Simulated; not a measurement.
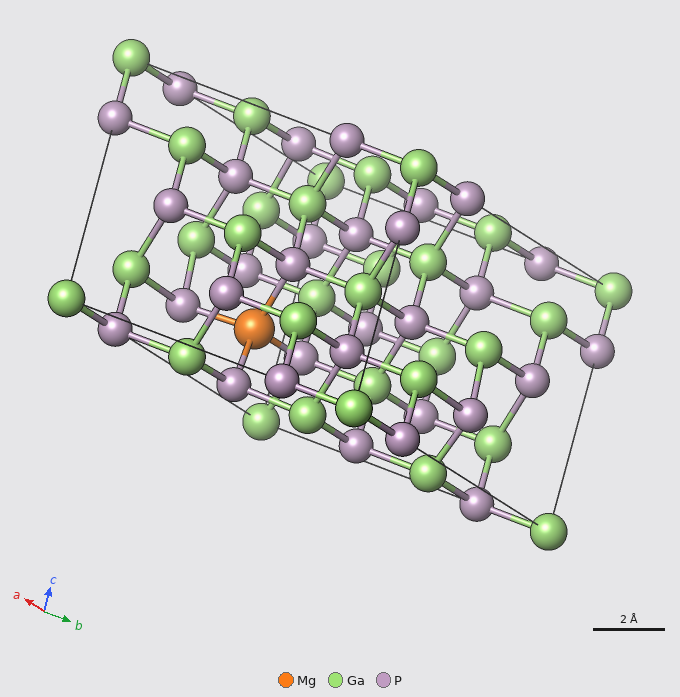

Figure 1. The structure as given in the input (ball-and-stick view of the cell of the calculation, seen at an oblique angle). Near neighbours in the crystal (not all of them lie inside the picture): Mg has 4 P at 2.23 to 2.47 Å; Ga has 4 P at 2.25 to 2.52 Å; P has 3 Ga at 2.25 to 2.52 Å and 1 Mg at 2.23 to 2.47 Å; P has 4 Ga at 2.38 Å.

**Geometry relaxation, with input and output: MgGa15P16 (part 1 of 3)**

- system: MgGa15P16 (defect cell, 32 atoms in the cell)
- method: DFT, PBE, plane waves, PAW, spin-polarised

The structure derives from a Materials Project entry. It belongs to a series of runs on one base structure; here: Mg on a Ga site (a), charge +0, atoms relaxed at the host's cell.

The input:
```yaml
crystal:
  lattice:
    - [-5.5051169544, 5.5051169544, -5.5051169544]
    - [5.5051169544, -5.5051169544, -5.5051169544]
    - [-5.5051169544, -5.5051169544, 5.5051169544]
  atoms:
    - { symbol: Mg, position: [0.4867124758, 0.2493068945, 0.2506496466], spin: 0.2 }
    - { symbol: Ga, position: [0.25, 0.25, 0.5] }
    - { symbol: Ga, position: [0.0, 0.25, 0.75] }
    - { symbol: Ga, position: [0.75, 0.0, 0.25] }
    - { symbol: Ga, position: [0.75, 0.25, 0.0] }
    - { symbol: Ga, position: [0.5, 0.0, 0.5] }
    - { symbol: Ga, position: [0.25, 0.0, 0.75] }
    - { symbol: Ga, position: [0.0, 0.75, 0.25] }
    - { symbol: Ga, position: [1.0, 1.0, 1.0] }
    - { symbol: Ga, position: [0.75, 0.75, 0.5] }
    - { symbol: Ga, position: [0.5, 0.75, 0.75] }
    - { symbol: Ga, position: [0.25, 0.5, 0.25] }
    - { symbol: Ga, position: [0.25, 0.75, 0.0] }
    - { symbol: Ga, position: [0.0, 0.5, 0.5] }
    - { symbol: Ga, position: [0.75, 0.5, 0.75] }
    - { symbol: Ga, position: [0.5, 0.5, 0.0] }
    - { symbol: P, position: [0.4817754477, 0.0006831785, 0.2376079119], spin: 0.2 }
    - { symbol: P, position: [0.25, 0.0, 0.5] }
    - { symbol: P, position: [0.0, 0.0, 0.75] }
    - { symbol: P, position: [0.75, 0.75, 0.25] }
    - { symbol: P, position: [0.75, 0.0, 0.0] }
    - { symbol: P, position: [0.5, 0.75, 0.5] }
    - { symbol: P, position: [0.25, 0.75, 0.75] }
    - { symbol: P, position: [0.0, 0.5, 0.25] }
    - { symbol: P, position: [0.0, 0.75, 0.0] }
    - { symbol: P, position: [0.7461013072, 0.5023922455, 0.5011358889], spin: 0.2 }
    - { symbol: P, position: [0.5, 0.5, 0.75] }
    - { symbol: P, position: [0.2543696881, 0.2550528057, 0.2506272379], spin: 0.2 }
    - { symbol: P, position: [0.25, 0.5, 0.0] }
    - { symbol: P, position: [0.0, 0.25, 0.5] }
    - { symbol: P, position: [0.75, 0.25, 0.75] }
    - { symbol: P, position: [0.5176315435, 0.2542591929, 0.0051638838], spin: 0.2 }
  host:
    lattice:
      - [0.0, 2.7525584772, 2.7525584772]
      - [2.7525584772, 0.0, 2.7525584772]
      - [2.7525584772, 2.7525584772, 0.0]
    atoms:
      - { symbol: Ga, position: [0.0, 0.0, 0.0] }
      - { symbol: P, position: [0.75, 0.75, 0.75] }
basis:
  ecutwfc: 420
  xc_grid: 2
kpoints:
  mp_grid: { grid: [1, 1, 1], shift: [0.0, 0.0, 0.0] }
hamiltonian:
  xc: pbe
scf:
  occupations: { method: gaussian, width: 0.01 }
output:
  forces: true
  stress: false
  eigenvalues: true
  populations: true
  charged_corrections:
    defect_position: [0.5, 0.25, 0.25]
    epsilon: [[12.8536, 0.0, 0.0], [0.0, 12.8536, 0.0], [0.0, 0.0, 12.8536]]
magnetization:
  spin_polarized: true
relax:
  adjacent_minimum: "off"
  f_tol: 0.025
  max_steps: 45
```

Hardware: 4 threads of Intel Xeon @ 2.70GHz, 189 GiB of memory available, shared host.

Command:
```bash
dft run input.yaml --threads 4 --pin off --max-ram 8192MiB --backend cpu --events-out ev --progress --plain --runs-dir out
```

Log:
```
Engine: dft, x86_64-unknown-linux-gnu
Pseudopotentials: kind: paw
Pseudopotential: Mg, paw, valence charge 10, recommended cutoff 420 eV (normal), Mg.paw
Pseudopotential: Ga, paw, valence charge 13, recommended cutoff 420 eV (normal), Ga.paw
Pseudopotential: P, paw, valence charge 5, recommended cutoff 420 eV (normal), P.paw
Functional definition: PBE
  parameter kappa = 0.804
  parameter beta = 0.06672455060314922
  exchange = pbe_x(kappa = kappa, mu = beta*pi^2/3)
  correlation = pbe_c(beta = beta)
Crystal: 32 atoms, lattice volume = 667.359 Å³
Basis set: ecut = 420 eV, 13067 PW (Γ), exchange–correlation on 128×128×128 points (8 copies of the dense FFT grid, shifted against one another)
Bands: 175, of which v1, the nominal top of the filled ones, is band 143 counted from 1 (142 counted from 0)
Symmetry: 1 space group operations
Space group: P1 (ITA 1), of the structure as read, at distance tolerance 8.7e-5 Å
Magnetic group: BNS 1.1 (UNI 1), of the structure as read, at distance tolerance 8.7e-5 Å
k-points: 1
Non-local potential: Mg, projectors of the file, l = 0: 3, l = 1: 2, l = 2: 1
Non-local potential: Ga, projectors of the file, l = 0: 2, l = 1: 2, l = 2: 3, l = 3: 1
Non-local potential: P, projectors of the file, l = 0: 2, l = 1: 2, l = 2: 2
PAW form: soft (Blöchl's): semilocal exchange-correlation on the pseudo side does not see the compensation charge
PAW one-centre angular grid: Mg, 110 points (default); XC on 64 Gauss nodes
PAW one-centre angular grid: Ga, 590 points (default); XC on 64 Gauss nodes
PAW one-centre angular grid: P, 110 points (default); XC on 64 Gauss nodes
Initial density: superposition of atomic densities (chi_scale 0.1, normalization cell, long waves kept (reshape's long-wave potential 0.13 eV rms))
Starting moments: Σ|m| = 1 μB on 5 of 32 sites
Initial wavefunctions: pseudopotential atomic-orbital guess
Functional: x = pbe(κ = 0.804, μ = 0.2195149727645171), c = pbe(β = 0.06672455060314922)
SCF iter   1: F=—  HF=-70775.044301 eV  |F-HF|=—  |Δ(HF+E_count)|=         —  Δρ=2.44e-2 (↑2.37e-2 ↓2.44e-2)  dr2=2.34e1  dr2_m=1.05e-1  M=1.000 μB ∫|m|=1.041 μB  β_m=0.30  ethr=3.10e-3  ⟨swp⟩=7.0  Hψ=1615  notcnv=0
preconditioner: auto → Resta (q_TF=auto, 2.368 Å⁻¹)  ε∞=4.3  [insulator: Δε(μ)=0.010 eV  Ē_g=13.110 eV  σ=0.010 eV  W_gap=0.53  n_scr=140 (ndim 8)  ℏωp=23.9 eV  f_vac=0.000  D(μ)=86.45/eV (n_scr^D=1252)  ε∞_Penn≈4.3]
spin=Collinear: Resta preconditioning applied to the charge; magnetization (m = ρ↑ − ρ↓) channel mixes plain (no charge-response kernel on spin).
SCF iter   2: F=—  HF=-70771.119468 eV  |F-HF|=—  |Δ(HF+E_count)|=    3.92e0  Δρ=1.73e-2 (↑1.70e-2 ↓1.73e-2)  dr2=9.83e0  dr2_m=5.33e-2  M=1.000 μB ∫|m|=1.052 μB  β_m=0.30  ethr=3.10e-3  ⟨swp⟩=3.0  Hψ=618  notcnv=0  defer=50
SCF iter   3: F=—  HF=-70769.033633 eV  |F-HF|=—  |Δ(HF+E_count)|=    2.09e0  Δρ=6.19e-3 (↑6.19e-3 ↓6.13e-3)  dr2=8.64e-1  dr2_m=2.85e-2  M=1.000 μB ∫|m|=1.070 μB  β_m=0.30  ethr=3.10e-3  ⟨swp⟩=3.0  Hψ=454  notcnv=0  defer=50
SCF iter   4: F=—  HF=-70768.999071 eV  |F-HF|=—  |Δ(HF+E_count)|=   3.46e-2  Δρ=2.48e-3 (↑2.48e-3 ↓2.39e-3)  dr2=1.09e-1  dr2_m=1.29e-2  M=1.000 μB ∫|m|=1.059 μB  β_m=0.30  ethr=3.03e-4  ⟨swp⟩=2.0  Hψ=696  notcnv=0  defer=50
SCF iter   5: F=—  HF=-70769.010512 eV  |F-HF|=—  |Δ(HF+E_count)|=   1.14e-2  Δρ=1.50e-3 (↑1.50e-3 ↓1.50e-3)  dr2=3.56e-2  dr2_m=7.10e-3  M=1.000 μB ∫|m|=1.072 μB  β_m=0.30  ethr=3.82e-5  ⟨swp⟩=4.0  Hψ=603  notcnv=0  defer=50
SCF iter   6: F=—  HF=-70769.026271 eV  |F-HF|=—  |Δ(HF+E_count)|=   1.58e-2  Δρ=1.03e-3 (↑9.37e-4 ↓1.03e-3)  dr2=9.44e-3  dr2_m=4.07e-3  M=1.000 μB ∫|m|=1.086 μB  β_m=0.30  ethr=1.25e-5  ⟨swp⟩=3.0  Hψ=567  notcnv=0  defer=50
SCF iter   7: F=—  HF=-70769.035866 eV  |F-HF|=—  |Δ(HF+E_count)|=   9.59e-3  Δρ=6.71e-4 (↑6.46e-4 ↓6.71e-4)  dr2=1.61e-3  dr2_m=2.33e-3  M=1.000 μB ∫|m|=1.097 μB  β_m=0.30  ethr=3.31e-6  ⟨swp⟩=3.0  Hψ=444  notcnv=0  defer=50
SCF iter   8: F=—  HF=-70769.038009 eV  |F-HF|=—  |Δ(HF+E_count)|=   2.14e-3  Δρ=4.90e-4 (↑4.63e-4 ↓4.90e-4)  dr2=3.24e-4  dr2_m=1.29e-3  M=1.000 μB ∫|m|=1.106 μB  β_m=0.30  ethr=5.64e-7  ⟨swp⟩=2.0  Hψ=442  notcnv=0  defer=50
SCF iter   9: F=—  HF=-70769.039104 eV  |F-HF|=—  |Δ(HF+E_count)|=   1.09e-3  Δρ=3.54e-4 (↑3.39e-4 ↓3.54e-4)  dr2=3.92e-5  dr2_m=7.22e-4  M=1.000 μB ∫|m|=1.113 μB  β_m=0.30  ethr=1.14e-7  ⟨swp⟩=2.0  Hψ=588  notcnv=0  defer=50
Mixer restart at iter 9: flushing history
spin-set hold released at iteration 9 (site moments contracting): the magnetisation degrees of freedom join the quasi-Newton model from the next iteration; the mixer history was flushed
SCF iter  10: F=—  HF=-70769.039493 eV  |F-HF|=—  |Δ(HF+E_count)|=   3.89e-4  Δρ=2.76e-4 (↑2.51e-4 ↓2.76e-4)  dr2=3.97e-5  dr2_m=4.14e-4  M=1.000 μB ∫|m|=1.120 μB  β_m=0.65  ethr=5.48e-9  ⟨swp⟩=15.0  Hψ=1995  notcnv=0
SCF iter  11: F=—  HF=-70769.040120 eV  |F-HF|=—  |Δ(HF+E_count)|=   6.27e-4  Δρ=4.78e-5 (↑3.18e-5 ↓4.78e-5)  dr2=1.10e-5  dr2_m=7.23e-6  M=1.000 μB ∫|m|=1.139 μB  β_m=0.68  ethr=5.48e-9  ⟨swp⟩=7.0  Hψ=1739  notcnv=0
SCF iter  12: F=—  HF=-70769.040132 eV  |F-HF|=—  |Δ(HF+E_count)|=   1.21e-5  Δρ=2.87e-5 (↑1.36e-5 ↓2.87e-5)  dr2=4.51e-6  dr2_m=2.13e-6  M=1.000 μB ∫|m|=1.141 μB  β_m=0.72  ethr=3.86e-9  ⟨swp⟩=6.0  Hψ=1410  notcnv=0
SCF iter  13: F=—  HF=-70769.040134 eV  |F-HF|=—  |Δ(HF+E_count)|=   2.22e-6  Δρ=2.05e-5 (↑5.59e-6 ↓2.05e-5)  dr2=3.46e-6  dr2_m=8.91e-7  M=1.000 μB ∫|m|=1.141 μB  β_m=0.82  ethr=1.58e-9  ⟨swp⟩=5.0  Hψ=1288  notcnv=0
SCF iter  14: F=—  HF=-70769.040135 eV  |F-HF|=—  |Δ(HF+E_count)|=   1.14e-6  Δρ=7.65e-6 (↑1.82e-6 ↓7.65e-6)  dr2=3.94e-7  dr2_m=1.10e-7  M=1.000 μB ∫|m|=1.142 μB  β_m=0.90  ethr=1.21e-9  ⟨swp⟩=4.5  Hψ=893  notcnv=0
SCF iter  15: F=-70769.040135 eV  HF=-70769.040135 eV  |F-HF|=1.86e-8  |Δ(HF+E_count)|=   1.67e-7  Δρ=2.12e-6 (↑7.47e-7 ↓2.12e-6)  dr2=4.95e-8  dr2_m=8.53e-9  M=1.000 μB ∫|m|=1.142 μB  ethr=1.38e-10  ⟨swp⟩=4.0  Hψ=821  notcnv=0
SCF 1 converged in 15 iterations: F = -70769.040135 eV  dr2 = 4.95e-8
  greatest PAW one-centre occupation: 1.000 electrons in one spin orbital (limit 2), on the Mg atom at site 0 (counted from 0), in its partial waves of l = 0
relax step   1: F+E_penalty+E_count = -70769.04013546 eV  Δ(F+E_penalty+E_count) = +0.000e0 eV  max|allowed force component| = 2.111e0 eV/Å  Δτ_max = 0.0000 Å  (15 SCF iters, dr2 threshold 1.56e-5 eV, accepted)
Initial density: handed on by an earlier stage of this run
Starting moments: Σ|m| = 1 μB on 5 of 32 sites; this step starts from the density that it was given
Initial wavefunctions: those handed on with the density
iter 1 solved again at ethr=8.38e-5 eV; its pass at ethr=3.10e-3 eV (dr2=2.39e-1 eV) is discarded
SCF iter   1: F=—  HF=-70769.728192 eV  |F-HF|=—  |Δ(HF+E_count)|=         —  Δρ=2.73e-3 (↑2.53e-3 ↓2.73e-3)  dr2=2.38e-1  dr2_m=2.99e-3  M=1.000 μB ∫|m|=1.143 μB  β_m=0.30  ethr=8.38e-5  ⟨swp⟩=2.0  Hψ=1166  notcnv=0  defer=50
preconditioner: auto → Resta (q_TF=auto, 2.368 Å⁻¹)  ε∞=4.0  [insulator: Δε(μ)=0.077 eV  Ē_g=13.812 eV  σ=0.010 eV  W_gap=1.00  n_scr=140 (ndim 8)  ℏωp=23.9 eV  f_vac=0.014  D(μ)=0.00/eV (n_scr^D=0)  ε∞_Penn≈4.0]
spin=Collinear: Resta preconditioning applied to the charge; magnetization (m = ρ↑ − ρ↓) channel mixes plain (no charge-response kernel on spin).
SCF iter   2: F=—  HF=-70769.697829 eV  |F-HF|=—  |Δ(HF+E_count)|=   3.04e-2  Δρ=1.94e-3 (↑1.79e-3 ↓1.94e-3)  dr2=1.05e-1  dr2_m=1.55e-3  M=1.000 μB ∫|m|=1.142 μB  β_m=0.61  ethr=8.35e-5  ⟨swp⟩=2.0  Hψ=361  notcnv=0  defer=50
SCF iter   3: F=—  HF=-70769.678438 eV  |F-HF|=—  |Δ(HF+E_count)|=   1.94e-2  Δρ=2.88e-4 (↑2.78e-4 ↓2.88e-4)  dr2=1.52e-3  dr2_m=3.39e-5  M=1.000 μB ∫|m|=1.142 μB  β_m=0.72  ethr=3.69e-5  ⟨swp⟩=3.0  Hψ=434  notcnv=0  defer=50
SCF iter   4: F=—  HF=-70769.679017 eV  |F-HF|=—  |Δ(HF+E_count)|=   5.79e-4  Δρ=1.01e-4 (↑9.11e-5 ↓1.01e-4)  dr2=2.10e-4  dr2_m=5.17e-6  M=1.000 μB ∫|m|=1.142 μB  β_m=0.66  ethr=5.32e-7  ⟨swp⟩=2.0  Hψ=595  notcnv=0  defer=50
iter 5 did not close the SCF: its close was put off for a magnetic moment that had not settled (scf_convergence_deferred on its scf_iter line)
SCF iter   5: F=-70769.678943 eV  HF=-70769.678949 eV  |F-HF|=5.51e-6  |Δ(HF+E_count)|=   6.87e-5  Δρ=3.69e-5 (↑3.30e-5 ↓3.69e-5)  dr2=2.74e-5  dr2_m=1.17e-6  M=1.000 μB ∫|m|=1.142 μB  β_m=0.66  ethr=3.51e-8  ⟨swp⟩=13.0  Hψ=1960  notcnv=0
SCF iter   6: F=-70769.678959 eV  HF=-70769.678955 eV  |F-HF|=3.81e-6  |Δ(HF+E_count)|=   6.73e-6  Δρ=1.49e-5 (↑1.29e-5 ↓1.49e-5)  dr2=4.45e-6  dr2_m=2.46e-7  M=1.000 μB ∫|m|=1.142 μB  ethr=9.62e-9  ⟨swp⟩=4.0  Hψ=1368  notcnv=0
SCF 2 converged in 6 iterations: F = -70769.678959 eV  dr2 = 4.45e-6
[... from here on the iterations of each SCF are left out, up to the last one ...]
relax step   2: F+E_penalty+E_count = -70769.67895920 eV  Δ(F+E_penalty+E_count) = -6.388e-1 eV  max|allowed force component| = 5.799e-1 eV/Å  Δτ_max = 0.1866 Å  (6 SCF iters, dr2 threshold 1.00e-4 eV, accepted)
preconditioner: auto → Resta (q_TF=auto, 2.368 Å⁻¹)  ε∞=4.0  [insulator: Δε(μ)=0.112 eV  Ē_g=13.810 eV  σ=0.010 eV  W_gap=1.00  n_scr=140 (ndim 8)  ℏωp=23.9 eV  f_vac=0.014  D(μ)=0.00/eV (n_scr^D=0)  ε∞_Penn≈4.0]
spin=Collinear: Resta preconditioning applied to the charge; magnetization (m = ρ↑ − ρ↓) channel mixes plain (no charge-response kernel on spin).
SCF 3 converged in 7 iterations: F = -70769.728361 eV  dr2 = 2.60e-7
relax step   3: F+E_penalty+E_count = -70769.72836141 eV  Δ(F+E_penalty+E_count) = -4.940e-2 eV  max|allowed force component| = 2.277e-1 eV/Å  Δτ_max = 0.0801 Å  (7 SCF iters, dr2 threshold 2.10e-5 eV, accepted)
preconditioner: auto → Resta (q_TF=auto, 2.368 Å⁻¹)  ε∞=4.0  [insulator: Δε(μ)=0.038 eV  Ē_g=13.812 eV  σ=0.010 eV  W_gap=0.99  n_scr=140 (ndim 8)  ℏωp=23.9 eV  f_vac=0.014  D(μ)=3.15/eV (n_scr^D=12)  ε∞_Penn≈4.0]
spin=Collinear: Resta preconditioning applied to the charge; magnetization (m = ρ↑ − ρ↓) channel mixes plain (no charge-response kernel on spin).
SCF 4 converged in 8 iterations: F = -70769.745461 eV  dr2 = 6.21e-8
relax step   4: F+E_penalty+E_count = -70769.74546136 eV  Δ(F+E_penalty+E_count) = -1.710e-2 eV  max|allowed force component| = 1.141e-1 eV/Å  Δτ_max = 0.0336 Å  (8 SCF iters, dr2 threshold 3.91e-6 eV, accepted)
preconditioner: auto → Resta (q_TF=auto, 2.368 Å⁻¹)  ε∞=4.0  [insulator: Δε(μ)=0.102 eV  Ē_g=13.806 eV  σ=0.010 eV  W_gap=1.00  n_scr=140 (ndim 8)  ℏωp=23.9 eV  f_vac=0.014  D(μ)=0.00/eV (n_scr^D=0)  ε∞_Penn≈4.0]
spin=Collinear: Resta preconditioning applied to the charge; magnetization (m = ρ↑ − ρ↓) channel mixes plain (no charge-response kernel on spin).
SCF 5 converged in 7 iterations: F = -70769.762729 eV  dr2 = 1.23e-8
relax step   5: F+E_penalty+E_count = -70769.76272946 eV  Δ(F+E_penalty+E_count) = -1.727e-2 eV  max|allowed force component| = 2.028e-2 eV/Å  Δτ_max = 0.0130 Å  (7 SCF iters, dr2 threshold 2.01e-6 eV, accepted)
preconditioner: auto → Resta (q_TF=auto, 2.368 Å⁻¹)  ε∞=4.0  [insulator: Δε(μ)=0.102 eV  Ē_g=13.805 eV  σ=0.010 eV  W_gap=1.00  n_scr=140 (ndim 8)  ℏωp=23.9 eV  f_vac=0.014  D(μ)=0.00/eV (n_scr^D=0)  ε∞_Penn≈4.0]
spin=Collinear: Resta preconditioning applied to the charge; magnetization (m = ρ↑ − ρ↓) channel mixes plain (no charge-response kernel on spin).
SCF 6 converged in 3 iterations: F = -70769.762729 eV  dr2 = 8.75e-10
relax step   6: F+E_penalty+E_count = -70769.76272947 eV  Δ(F+E_penalty+E_count) = -8.091e-9 eV  max|allowed force component| = 2.028e-2 eV/Å  Δτ_max = 0.0000 Å  (3 SCF iters, accepted)
SCF iter   1: F=—  HF=-70769.762823 eV  |F-HF|=—  |Δ(HF+E_count)|=         —  Δρ=1.40e-4 (↑1.13e-4 ↓1.40e-4)  dr2=2.25e-4  dr2_m=1.42e-5  M=1.000 μB ∫|m|=1.134 μB  β_m=0.30  ethr=7.65e-7  ⟨swp⟩=4.0  Hψ=856  notcnv=0  defer=50
preconditioner: auto → Resta (q_TF=auto, 2.368 Å⁻¹)  ε∞=4.0  [insulator: Δε(μ)=0.110 eV  Ē_g=13.805 eV  σ=0.010 eV  W_gap=1.00  n_scr=140 (ndim 8)  ℏωp=23.9 eV  f_vac=0.014  D(μ)=0.00/eV (n_scr^D=0)  ε∞_Penn≈4.0]
spin=Collinear: Resta preconditioning applied to the charge; magnetization (m = ρ↑ − ρ↓) channel mixes plain (no charge-response kernel on spin).
SCF iter   2: F=—  HF=-70769.762804 eV  |F-HF|=—  |Δ(HF+E_count)|=   1.88e-5  Δρ=1.01e-4 (↑8.10e-5 ↓1.01e-4)  dr2=1.11e-4  dr2_m=7.74e-6  M=1.000 μB ∫|m|=1.134 μB  β_m=0.65  ethr=7.88e-8  ⟨swp⟩=1.0  Hψ=404  notcnv=0  defer=50
SCF iter   3: F=—  HF=-70769.762814 eV  |F-HF|=—  |Δ(HF+E_count)|=   9.58e-6  Δρ=1.38e-5 (↑8.18e-6 ↓1.38e-5)  dr2=1.82e-6  dr2_m=3.38e-7  M=1.000 μB ∫|m|=1.134 μB  β_m=0.73  ethr=3.90e-8  ⟨swp⟩=2.5  Hψ=497  notcnv=0  defer=50
SCF iter   4: F=—  HF=-70769.763114 eV  |F-HF|=—  |Δ(HF+E_count)|=   3.00e-4  Δρ=5.20e-6 (↑3.17e-6 ↓5.20e-6)  dr2=1.90e-7  dr2_m=5.99e-8  M=1.000 μB ∫|m|=1.134 μB  β_m=0.80  ethr=6.39e-10  ⟨swp⟩=3.0  Hψ=610  notcnv=0  defer=50
iter 5 did not close the SCF: its close was put off for a magnetic moment that had not settled (scf_convergence_deferred on its scf_iter line)
SCF iter   5: F=-70769.763114 eV  HF=-70769.763114 eV  |F-HF|=7.95e-8  |Δ(HF+E_count)|=   2.01e-7  Δρ=2.57e-6 (↑1.69e-6 ↓2.57e-6)  dr2=5.93e-8  dr2_m=1.18e-8  M=1.000 μB ∫|m|=1.134 μB  β_m=0.73  ethr=3.51e-11  ⟨swp⟩=10.5  Hψ=1615  notcnv=0
iter 6 did not close the SCF: its close was put off for a magnetic moment that had not settled (scf_convergence_deferred on its scf_iter line)
SCF iter   6: F=-70769.763114 eV  HF=-70769.763114 eV  |F-HF|=1.22e-9  |Δ(HF+E_count)|=  3.35e-10  Δρ=1.02e-6 (↑5.53e-7 ↓1.02e-6)  dr2=9.41e-9  dr2_m=2.12e-9  M=1.000 μB ∫|m|=1.134 μB  β_m=0.81  ethr=2.08e-11  ⟨swp⟩=2.0  Hψ=1210  notcnv=0
SCF iter   7: F=-70769.763114 eV  HF=-70769.763114 eV  |F-HF|=3.20e-10  |Δ(HF+E_count)|=   5.22e-9  Δρ=1.84e-7 (↑1.41e-7 ↓1.84e-7)  dr2=8.97e-10  dr2_m=4.77e-11  M=1.000 μB ∫|m|=1.134 μB  ethr=3.30e-12  ⟨swp⟩=1.5  Hψ=936  notcnv=0
SCF 7 converged in 7 iterations: F = -70769.763114 eV  dr2 = 8.97e-10
relax step   7: F+E_penalty+E_count = -70769.76311397 eV  Δ(F+E_penalty+E_count) = -3.845e-4 eV  max|allowed force component| = 7.241e-3 eV/Å  Δτ_max = 0.0035 Å  (7 SCF iters, accepted)
```

The PBE relaxation behind this (32 atoms in its input) needed 62 s of wall time on 4 threads of Intel Xeon at 2.7 GHz. The machine was shared with other jobs. The program was a development build.
